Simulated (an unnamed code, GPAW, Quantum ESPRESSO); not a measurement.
# Angle-resolved view of monolayer PdS2, part 6 of 7

Aim: the bands that angle-resolved photoemission would see on monolayer PdS2, and the vacuum level. Spin–orbit coupling is left out of the bands unless a step names it.

unnamed code, Quantum ESPRESSO 7.5 and GPAW 26.7.0; DFT, PBEsol, plane-wave PAW, default files, scalar-relativistic (the session's first sound run).

So far, gap on the k-mesh (eV): step 3 (relaxation, PBEsol) 1.40; step 4 (bands by layer, PBEsol) 1.39; step 5 (Quantum ESPRESSO: self-consistent run) 1.39.

**9. GPAW, plane waves**

This step: DFT, PBEsol, PAW datasets of GPAW, plane waves, scalar-relativistic (GPAW 26.7.0).

GPAW, with its own PAW datasets and plane waves, is a further check on the main run's cell.

Contents of run.py:

```python
import json
import numpy as np
from ase import Atoms
from ase.parallel import paropen
from gpaw import GPAW, PW, FermiDirac, Mixer, MixerDif, setup_paths

setup_paths.insert(0, '.')
atoms = Atoms(['S', 'S', 'Pd', 'Pd', 'S', 'S'],
              cell=[[5.357712, 0.0, 0.0], [0.0, 5.470529, 0.0], [0.0, 0.0, 16.12965]],
              scaled_positions=[[0.896107, 0.888468, 0.540297], [0.603893, 0.388468, 0.540297], [0.0, 0.5, 0.5], [0.5, 0.0, 0.5], [0.396107, 0.611532, 0.459703], [0.103893, 0.111532, 0.459703]],
              pbc=(True, True, True))
params = dict(mode=PW(420),
              xc='PBEsol',
              kpts={'size': (6, 6, 1), 'gamma': True},
              occupations=FermiDirac(0.02),
              nbands=-9,
              maxiter=200,
              txt='gs.txt',
              mixer=Mixer(0.05, 8, 80))
atoms.calc = calc = GPAW(**params)
atoms.get_potential_energy()
ef = calc.get_fermi_level()
nk, ns = len(calc.get_ibz_k_points()), calc.get_number_of_spins()
out = dict(free=atoms.get_potential_energy(force_consistent=True), ef=ef, nel=calc.get_number_of_electrons(), cell=atoms.cell[:], frac=atoms.get_scaled_positions(wrap=False),
           eig=[[calc.get_eigenvalues(k, s) for k in range(nk)] for s in range(ns)], forces=atoms.get_forces(apply_constraint=False))
out['v'] = calc.get_electrostatic_potential().mean(axis=(0, 1))
out['site_potential'] = calc.get_atomic_electrostatic_potentials()
dos = calc.dos(shift_fermi_level=False)
e = ef + np.arange(-30, 12, 0.05)
out['e'], out['dos'] = e - ef, dos.raw_dos(e, width=0.12)
kpts = [[0.5, 0.0, 0.0], [0.458333, 0.0, 0.0], [0.416667, 0.0, 0.0], [0.375, 0.0, 0.0], ..., [0.5, 0.041667, 0.0]]  # list cut here
bands = calc.fixed_density(kpts=kpts, symmetry='off', txt='bands.txt', convergence={'bands': -2})
out['band_e'] = [[bands.get_eigenvalues(k, s) for k in range(len(kpts))] for s in range(ns)]
bands.write('bands.gpw', mode='all')
with paropen('out.json', 'w') as f:
    json.dump(out, f, default=lambda a: a.tolist())
```

On the command line:

```sh
$ gpaw-setup -f PBEsol S > setup.log
$ gpaw-setup -f PBEsol Pd > setup.log
$ OMP_NUM_THREADS=1 mpirun -n 4 gpaw python run.py > run.log
```

Numbers of over 12 decimals in the logs are rounded to 6 here.

The program printed:

```text
__  _  _
 | _ |_)|_||  |
 |__||  | ||/\| - 26.7.0

units:  Angstrom and eV
cores:  4
OpenMP: True

Versions:

Paths:

Git-hashes:

OMP_NUM_THREADS: 1

Environment variables:
  GPAW_CPUPY:          False
  GPAW_DEBUG:          False
  GPAW_MPI_BACKEND:    cgpaw
  GPAW_MPI_OPTIONS:    None
  GPAW_NO_C_EXTENSION: False
  GPAW_NO_GPU_MPI:     False
  GPAW_TRACE:          False
  GPAW_USE_GPUS:       False

Input parameters:
  mode=PW(ecut=420.0),
  kpts=MonkhorstPack(size=(6, 6, 1), gamma=True),
  maxiter=200,
  mixer=Pulay(name='pulay', nmaxold=8, beta=0.05, weight=80, sigma=0.015, g_ss=None),
  nbands=-9,
  occupations=Occupations(name='fermi-dirac', width=0.02, fixmagmom=False),
  xc=XC(name='PBEsol')

Diagonalizing LCAO Hamiltonian
Converting LCAO to pw mode
    .------------.
   /|            |
  / |            |
 *  |            |
 |  |            |
 |  |            |
 |  |            |
 |  |            |
 |  |            |
 |  |            |
 |  |          S |
 | Pd     S      |
 |  |   S        |
 | S|  Pd        |
 |  |            |
 |  |            |
 |  |            |
 |  |            |
 |  |            |
 |  |            |
 |  .------------.
 | /            /
 |/            /
 *------------*

Atoms  # Å, Bohr magnetons
|   | symbol |        x |        y |        z |    initial magnetic moments |
|---|--------|----------|----------|----------|-----------------------------|
| 0 |      S | 4.801083 | 4.860390 | 8.714802 | ( 0.0000,  0.0000,  0.0000) |
| 1 |      S | 3.235485 | 2.125125 | 8.714802 | ( 0.0000,  0.0000,  0.0000) |
| 2 |     Pd | 0.000000 | 2.735264 | 8.064825 | ( 0.0000,  0.0000,  0.0000) |
| 3 |     Pd | 2.678856 | 0.000000 | 8.064825 | ( 0.0000,  0.0000,  0.0000) |
| 4 |      S | 2.122227 | 3.345404 | 7.414848 | ( 0.0000,  0.0000,  0.0000) |
| 5 |      S | 0.556629 | 0.610139 | 7.414848 | ( 0.0000,  0.0000,  0.0000) |

Unit cell  # Å
| periodic |        x |        y |         z |   lengths |    angles |
|----------|----------|----------|-----------|-----------|-----------|
|      yes | 5.357712 | 0.000000 |  0.000000 |  5.357712 | 90.000000 |
|      yes | 0.000000 | 5.470529 |  0.000000 |  5.470529 | 90.000000 |
|      yes | 0.000000 | 0.000000 | 16.129650 | 16.129650 | 90.000000 |

Number of symmetries: 2
Symmetry operations  # r_c * U_cc + t_c -> r_c
|   | kind |            matrix            |
|---|------|------------------------------|
| 0 |  E   |  1, 0, 0,  0, 1, 0,  0, 0, 1 |
| 1 |  i   | -1, 0, 0,  0,-1, 0,  0, 0,-1 |

BZ-sampling:
  Number of BZ points: 36
  Number of IBZ points: 20

  Monkhorst-Pack size: [6, 6, 1]
  Monkhorst-Pack shift: [0.083333, 0.083333, 0.0]

K-points  # in reciprocal-cell coordinates
|     |                                coordinates |     weight |
|-----|--------------------------------------------|------------|
|   0 | (  0.00000000,   0.00000000,   0.00000000) | 0.02777778 |
|   1 | (  0.00000000,   0.16666667,   0.00000000) | 0.05555556 |
|   2 | (  0.00000000,   0.33333333,   0.00000000) | 0.05555556 |
|   3 | (  0.00000000,   0.50000000,   0.00000000) | 0.02777778 |
|   4 | (  0.16666667,  -0.33333333,   0.00000000) | 0.05555556 |
|   5 | (  0.16666667,  -0.16666667,   0.00000000) | 0.05555556 |
|   6 | (  0.16666667,   0.00000000,   0.00000000) | 0.05555556 |
|   7 | (  0.16666667,   0.16666667,   0.00000000) | 0.05555556 |
|   8 | (  0.16666667,   0.33333333,   0.00000000) | 0.05555556 |
|   9 | (  0.16666667,   0.50000000,   0.00000000) | 0.05555556 |
| ... |                                            |            |
|  19 | (  0.50000000,   0.50000000,   0.00000000) | 0.02777778 |

Plane wave coefficients: 9266
Cutoff: 420.0 eV

Spin-components: 1 (collinear spins)
Bands:           37
Projectors:      32
Spin-degeneracy: 2
Datatype:        complex128

  Storage: CPU
  Wave functions: 109_342_400 bytes (27_335_600 per core)
  Projectors: 76_835_200 bytes (19_208_800 per core)

Parallelization:
  kpt:    4
  domain: 1
  band:   1

Density:
  Valence electrons: 56.0
  Components: 1
  Grid points: [27 27 80]
  Charge: 0.0  # |e|

Potential:
  Grid points: [27 27 80]

species:
  S:
    name:    Sulfur
    Z:       16.0
    valence: 6
    core:    10
    charge:  0.0  # [|e|]
    compensation charges:
      type: gauss
      rc: 0.24  # [Å]
      lmax: 2
    cutoffs:
      filter: 1.77  # [Å]
      core: 1.66  # [Å]
    projectors
    | kind |    occ | energy [eV] | rcut [Å] |
    |------|--------|-------------|----------|
    |   3s |  2.000 |     -17.192 |    0.974 |
    |   3p |  4.000 |      -6.978 |    0.979 |
    |    s |        |      10.020 |    0.974 |
    |    p |        |      20.234 |    0.979 |
    |    d |        |       0.000 |    0.900 |

    Using partial waves for S as LCAO basis

  Pd:
    name:    Palladium
    Z:       46.0
    valence: 16
    core:    30
    charge:  0.0  # [|e|]
    compensation charges:
      type: gauss
      rc: 0.38  # [Å]
      lmax: 2
    cutoffs:
      filter: 2.38  # [Å]
      core: 2.28  # [Å]
    projectors
    | kind |    occ | energy [eV] | rcut [Å] |
    |------|--------|-------------|----------|
    |   5s |  0.000 |      -3.290 |    1.228 |
    |   4p |  6.000 |     -51.151 |    1.360 |
    |   5p |  0.000 |      -0.235 |    1.360 |
    |   4d | 10.000 |      -4.049 |    1.228 |
    |    s |        |      23.922 |    1.228 |
    |    d |        |      23.162 |    1.228 |

    Using partial waves for Pd as LCAO basis

Reference energy: -317681.997690  # eV

eigensolver:
  PPCG
  Converge bands: occupied
  niter=2

density mixing:
  Pulay-Mixer
  Linear mixing parameters: 0.05
  Old densities: 8
  Fourier metric: weight=80, sigma=0.015

occupation numbers:
  Fermi-Dirac:
    width: 0.0200  # eV

poisson solver:
  ecut: 3360.0  # eV

xc functional:
  name: PBEsol with 2 nearest neighbor stencil

convergence criteria:
- Maximum [total energy] change in last 3 cyles: 0.0005 eV / valence electron
- Maximum integral of absolute [dens]ity change: 0.0001 electrons / valence electron
- Maximum integral of absolute [eigenst]ate change: 4e-08 eV^2 / valence electron
maximum number of iterations: 200

SCF iterations
|iter     |      energy | eigst |  dens |
|---------|-------------|-------|-------|
|iter:   1|  -34.357909 | +0.74 |       |
|iter:   2|  -31.800263 | -0.63 | -0.90 |
|iter:   3|  -28.398470 | -0.27 | -1.00 |
|iter:   4|  -28.388356 | -1.24 | -1.37 |
|iter:   5|  -28.173829 | -1.82 | -1.47 |
|iter:   6|  -28.163078 | -2.44 | -2.09 |
|iter:   7|  -28.160533c| -2.73 | -2.34 |
|iter:   8|  -28.160428c| -3.18 | -2.66 |
|iter:   9|  -28.160492c| -3.51 | -2.91 |
|iter:  10|  -28.160392c| -3.87 | -3.13 |
|iter:  11|  -28.160418c| -4.23 | -3.58 |
|iter:  12|  -28.160423c| -4.60 | -3.75 |
|iter:  13|  -28.160427c| -4.90 | -3.90 |
|iter:  14|  -28.160430c| -5.24 | -4.17c|
|iter:  15|  -28.160431c| -5.54 | -4.33c|
|iter:  16|  -28.160431c| -5.84 | -4.40c|
|iter:  17|  -28.160431c| -6.16 | -5.11c|
|iter:  18|  -28.160432c| -6.48 | -5.19c|
|iter:  19|  -28.160432c| -6.82 | -5.41c|
|iter:  20|  -28.160432c| -7.18 | -5.59c|
|iter:  21|  -28.160432c| -7.45c| -5.60c|

Converged in 21 steps
Energy contributions relative to reference atoms: (reference = -317681.997690)

Energy contributions:
  Kinetic:          12.775091
  Coulomb:         -21.994190
  Zero:             -0.076298
  External:          0.000000
  Xc:              -18.865035
  Entropy:          -0.000000
  Spinorbit:         0.000000
  ----------------------------
  Free energy:     -28.160432
  Extrapolated:    -28.160432

dipole moment: (-16.024122, -16.361543, 0.000002)  # |e|*Ang

Fermi level: -2.009
Eigenvalues  # (at kpt = [0.000, 0.000, 0.000])
| band index |      eig [eV] | occ [0-2] |
|------------|---------------|-----------|
|          0 |       -53.200 |     2.000 |
|        ... |               |           |
|         20 |        -5.627 |     2.000 |
|         21 |        -5.407 |     2.000 |
|         22 |        -5.054 |     2.000 |
|         23 |        -5.032 |     2.000 |
|         24 |        -4.363 |     2.000 |
|         25 |        -3.737 |     2.000 |
|         26 |        -3.659 |     2.000 |
|         27 |        -2.833 |     2.000 |
|         28 |        -0.643 |     0.000 |
|         29 |        -0.446 |     0.000 |
|         30 |        -0.200 |     0.000 |
|         31 |         0.500 |     0.000 |
|         32 |         1.834 |     0.000 |
|         33 |         2.027 |     0.000 |
|         34 |         2.527 |     0.000 |
|         35 |         3.250 |     0.000 |
|         36 |         3.831 |     0.000 |

Gap: 1.385 eV
Transition (v -> c):
  (s=0, k=12, n=27, [0.33, 0.00, 0.00]) -> (s=0, k=19, n=28, [0.50, 0.50, 0.00])
Direct/indirect transitions are different
Direct gap: 1.718 eV
Transition at: (s=0, k=12, n=27, [0.33, 0.00, 0.00])

Forces  # eV/Ang
|        x |        y |        z |
|----------|----------|----------|
|  0.02340 |  0.00051 |  0.04208 |  # S    0
| -0.02334 |  0.00047 |  0.04211 |  # S    1
|  0.00000 |  0.00000 |  0.00000 |  # Pd   2
|  0.00000 |  0.00000 |  0.00000 |  # Pd   3
|  0.02334 | -0.00047 | -0.04211 |  # S    4
| -0.02340 | -0.00051 | -0.04208 |  # S    5

```

Numbers from this step:

* free energy: -28.16 eV
* Fermi energy: -2.009 eV
* gap on the k-mesh: 1.385 eV
* ionisation potential, upper face: 5.581 eV
* upper vacuum level less the lowest empty level (Kohn–Sham affinity): 4.195 eV
* ionisation potential, lower face: 5.581 eV

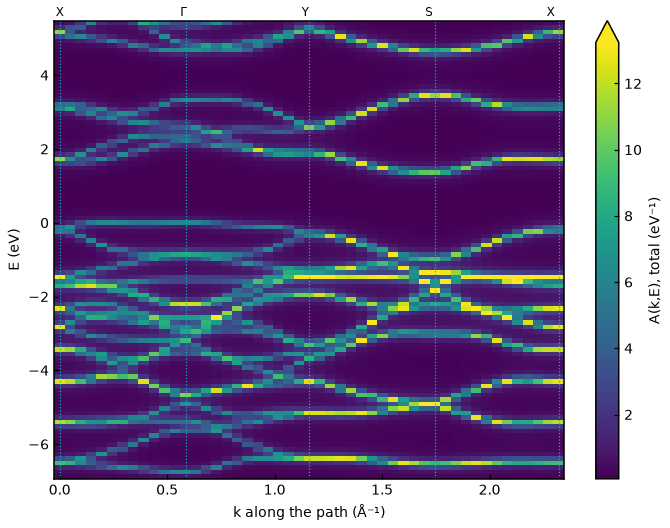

A(k,E), total over k along the path and E. Zero: valence-band maximum.

Peaks of A(k,E) at the labelled points: for each region the eleven nearest the zero at most, each over 6 % of that point's highest, and the highest may be left out; weight and spread sum the levels within three half widths or 0.3 eV, so near peaks share levels. Peaks of the spectral function, the first 40 of 132 rows:

| point | weight on | E (eV) | A (1/eV) | weight near the peak | rms spread of levels (eV) |
| --- | --- | --- | --- | --- | --- |
| X | total | -5.42 | 12.8 | 2 | 0 |
| X | total | -4.3 | 12.6 | 2 | 0 |
| X | total | -3.42 | 12.84 | 2 | 0 |
| X | total | -2.82 | 13.01 | 2 | 0 |
| X | total | -2.34 | 13.02 | 2 | 0 |
| X | total | -1.68 | 13.47 | 4 | 0.101 |
| X | total | -1.48 | 13.39 | 4 | 0.101 |
| X | total | -0.18 | 12.79 | 2 | 0 |
| X | total | 1.7 | 12.56 | 2 | 0 |
| X | total | 3.14 | 12.62 | 2 | 0 |
| X | total | 5.14 | 12.4 | 2 | 0 |
| X | top | -5.42 | 0.975 | 0.152 | 0 |
| X | top | -4.3 | 0.978 | 0.155 | 0 |
| X | top | -3.42 | 1.846 | 0.29 | 0 |
| X | top | -2.82 | 0.696 | 0.105 | 0 |
| X | top | -2.34 | 0.633 | 0.096 | 0 |
| X | top | -1.68 | 1.104 | 0.386 | 0.1 |
| X | top | -1.48 | 1.477 | 0.386 | 0.1 |
| X | top | -0.18 | 1.899 | 0.298 | 0 |
| X | top | 1.7 | 1.442 | 0.23 | 0 |
| X | top | 3.14 | 1.547 | 0.245 | 0 |
| X | top | 5.14 | 3.68 | 0.594 | 0 |
| X | middle | -5.42 | 6.475 | 1.011 | 0 |
| X | middle | -4.3 | 6.619 | 1.052 | 0 |
| X | middle | -3.42 | 4.731 | 0.732 | 0 |
| X | middle | -2.82 | 7.383 | 1.139 | 0 |
| X | middle | -2.34 | 7.131 | 1.099 | 0 |
| X | middle | -1.68 | 5.992 | 1.422 | 0.097 |
| X | middle | -1.48 | 3.609 | 1.422 | 0.097 |
| X | middle | -0.18 | 5.147 | 0.805 | 0 |
| X | middle | 1.7 | 5.011 | 0.798 | 0 |
| X | middle | 3.14 | 5.775 | 0.916 | 0 |
| X | middle | 5.14 | 2.306 | 0.371 | 0 |
| Γ | total | -2.94 | 7.694 | 4 | 0.173 |
| Γ | total | -2.8 | 7.683 | 3 | 0.152 |
| Γ | total | -2.58 | 7.17 | 2 | 0.11 |
| Γ | total | -2.22 | 12.34 | 2 | 0.011 |
| Γ | total | -1.54 | 6.475 | 1 | 0 |
| Γ | total | -0.9 | 8.462 | 2 | 0.039 |
| Γ | total | -0.84 | 8.452 | 2 | 0.039 |

From the valence-band maximum. The planar mean, electrostatic potential by z:

| z (Å) | planar mean, electrostatic potential (eV) |
| --- | --- |
| 0 | 5.58 |
| 1 | 5.58 |
| 2 | 5.58 |
| 3 | 5.58 |
| 4 | 5.58 |
| 5 | 5.56 |
| 6 | 5.15 |
| 7 | -3.35 |
| 8 | -14.9 |
| 9 | -6.74 |
| 10 | 4.94 |
| 11 | 5.55 |
| 12 | 5.58 |
| 13 | 5.58 |
| 14 | 5.58 |
| 15 | 5.58 |
| 16 | 5.58 |

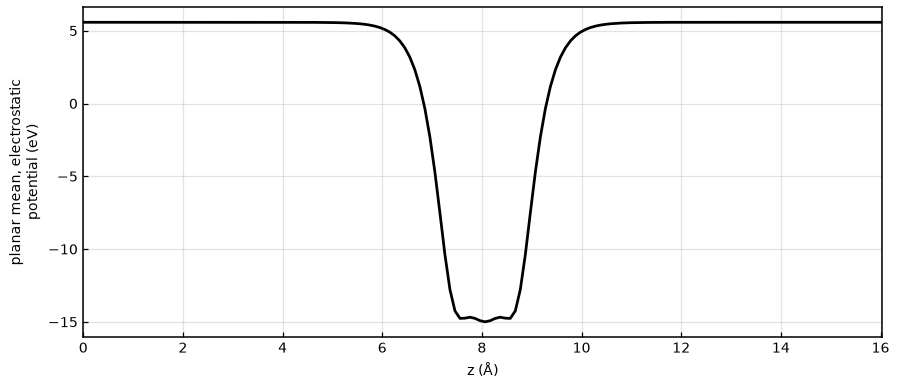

Planar mean, electrostatic potential, plotted against z.

The DOS has structure finer than the step of the table below, so its rows give means over 1 eV, whole bins alone (the curve runs from -16.9 to 5.22 eV). Peaks (eV: height): -14.8: 7.35, -11.5: 7.47, -6.5: 9.89, -4.5: 7.15, -3.0: 7.64, -2.3: 10.2, -1.6: 11.1.

The DOS by E, zero at the valence-band maximum; means over each step:

| E (eV) | DOS (states/eV/cell) |
| --- | --- |
| -16 | 0.293 |
| -15 | 3.70 |
| -14 | 0.0110 |
| -13 | 0 |
| -12 | 1.85 |
| -11 | 2.15 |
| -10 | 0 |
| -9 | 0 |
| -8 | 0 |
| -7 | 1.12 |
| -6 | 3.93 |
| -5 | 4.60 |
| -4 | 4.08 |
| -3 | 5.88 |
| -2 | 8.65 |
| -1 | 5.88 |
| 0 | 1.86 |
| 1 | 0.403 |
| 2 | 3.77 |
| 3 | 3.77 |
| 4 | 0.103 |

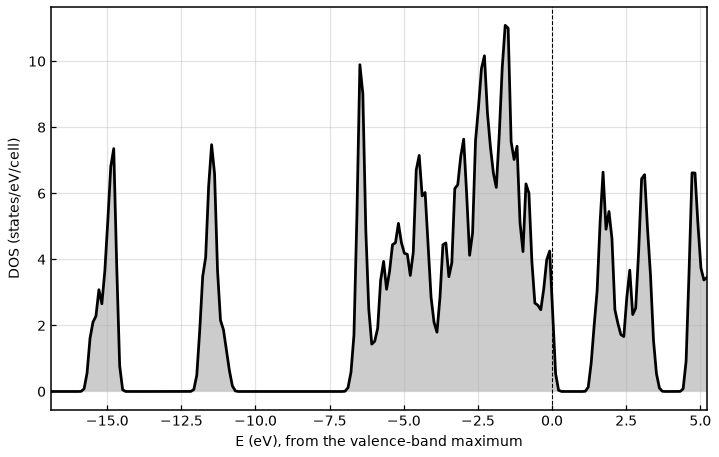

DOS, plotted against E.

Levels are drawn here with a half width of 0.05 eV, so heights of A(k,E) don't compare between steps with other widths.

[end of part 6 of 7]

[Logs are printed without paths, hosts, clocks, repeated set-up lines and the standing remarks that a program may print on its own settings, such as how far it seeks lower states.]

[Hosts, paths, dates, database ids (printed as entryN), source tags and the programs' standing remarks are cut or masked in the printed files.]

[Maps of the electrostatic potential energy from the unnamed code leave out the sawtooth potential of an applied field or a dipole correction, so their vacuum need not be flat; work functions include it.]
